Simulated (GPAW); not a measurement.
Consider HfBrN (Pmmn).

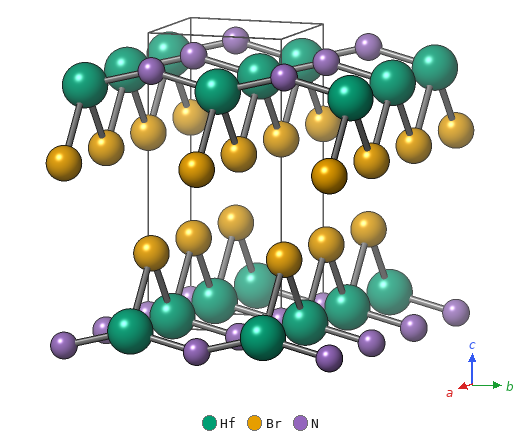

The structure (hafnium teal, bromine orange, nitrogen purple). 3×2×1 cells are drawn. Some periodic images of atoms are drawn too.

```xyz
6
Lattice="3.5609 0.0000 0.0000 0.0000 4.1165 0.0000 0.0000 0.0000 8.6440" Properties=species:S:1:pos:R:3 pbc="T T T"
Hf    1.7805    0.0000    7.7796
Hf    0.0000    2.0583    0.8644
Br    0.0000    0.0000    5.7111
Br    1.7805    2.0583    2.9329
N     0.0000    0.0000    0.3544
N     1.7805    2.0583    8.2896
```

Absorber: atom 5, with 2 Hf at 2.12 Å and 2 Hf at 2.16 Å (4-fold, site symmetry mm2). Method: GPAW, LDA, full core hole (charged cell), 12-atom cell with 5.4 Å between holes, 4×4×4 k points, dipole transitions, Gaussian full width 0.9 eV up to 4 eV, rising linearly to 3.5 eV at 25 eV, without spin-orbit coupling.

What does the N K edge look like?

Main maxima up to 24 eV above the zero (height): 1.1 eV (2.13), 4.6 eV (2.03), 7.7 eV (1.65), 12.5 eV (0.92) and 18.1 eV (0.68). A K edge sees empty p states; the first features are N p mixed into the empty d states of the Hf neighbours, and the broad ones above probably into the cations' higher empty bands. The total-energy difference plus the lowest empty eigenvalue puts the zero at 401.13 eV. One term is added: -7.76 eV, since the hole is spin-paired here and a spin-polarised one costs that much less in the free atom (computed apart). The photon energy is then 393.37 eV. The functional and the charged cell's background leave an error in such absolute values: in the free atom LDA prices this hole 3.5 eV below PBE (computed apart), and PBE is itself good to a few eV.

The N K spectrum (energy from the lowest empty level; intensity scaled to a mean of 1 over the first 20 eV; polarised curves are means over the symmetry-equivalent atoms):

```
E (eV)  isotropic  ε ∥ x  ε ∥ y  ε ∥ z
  -2.0       0.00   0.00   0.00   0.00
  -0.5       0.01   0.01   0.01   0.00
   1.0       2.07   1.34   2.10   2.77
   2.5       0.96   1.02   0.90   0.98
   4.0       1.32   2.47   0.07   1.41
   5.5       1.33   1.34   0.47   2.17
   7.0       1.28   0.50   2.43   0.91
   8.5       1.28   0.71   2.38   0.75
  10.0       0.88   0.71   1.26   0.68
  11.5       0.83   1.25   0.83   0.40
  13.0       0.89   1.26   0.93   0.49
  14.5       0.75   0.72   0.83   0.69
  16.0       0.60   0.44   0.66   0.70
  17.5       0.67   0.59   0.57   0.84
  19.0       0.65   0.65   0.51   0.79
  20.5       0.58   0.60   0.47   0.69
  22.0       0.55   0.57   0.41   0.67
  23.5       0.51   0.52   0.38   0.64
  25.0       0.51   0.53   0.36   0.64
  26.5       0.58   0.61   0.40   0.72
  28.0       0.61   0.61   0.49   0.73
  29.5       0.59   0.54   0.59   0.64
  31.0       0.60   0.52   0.68   0.59
```

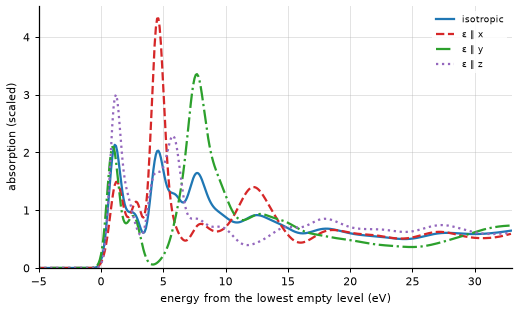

The N K edge.

The holes are only 5.4 Å apart, so the shape is probably not converged with cell size; no larger cell was run here. The mesh is coarse (0.31 Å⁻¹ between points), so small maxima may be mesh ripples. The structure is a published determination, not relaxed.

Wall times of the underlying runs (GPAW, LDA, HfBrN, cutoff 500 eV), all on 4 MPI ranks of Intel Xeon 6975P-C (Granite Rapids), shared host:

| run | atoms | k-mesh | spectrum's k-mesh | empty bands | core hole | wall time |
| --- | --- | --- | --- | --- | --- | --- |
| SCF | 6 | 7×6×3 | – | – | – | 12 s |
| core-level spectrum | 12 | 3×3×3 | 4×4×4 | 173 | FCH | 2.4 min |

[Banner, clock and machine lines of the logs are left out without a mark of their own.]

[Logs are printed without paths, hosts, clocks, repeated set-up lines and the standing remarks that a program may print on its own settings, such as how far it seeks lower states.]

[Hosts, paths, dates, database ids (printed as entryN), source tags and the programs' standing remarks are cut or masked in the printed files.]

[Lists of maxima count a maximum above −3 eV only where it reaches 4 % of the highest in the window and stands out from its surroundings by 2 % of it (1.5 % where it reaches 55 %); shoulders and weaker maxima are passed over, and of the rest the first, up to two pre-edge ones and the few strongest are named.]
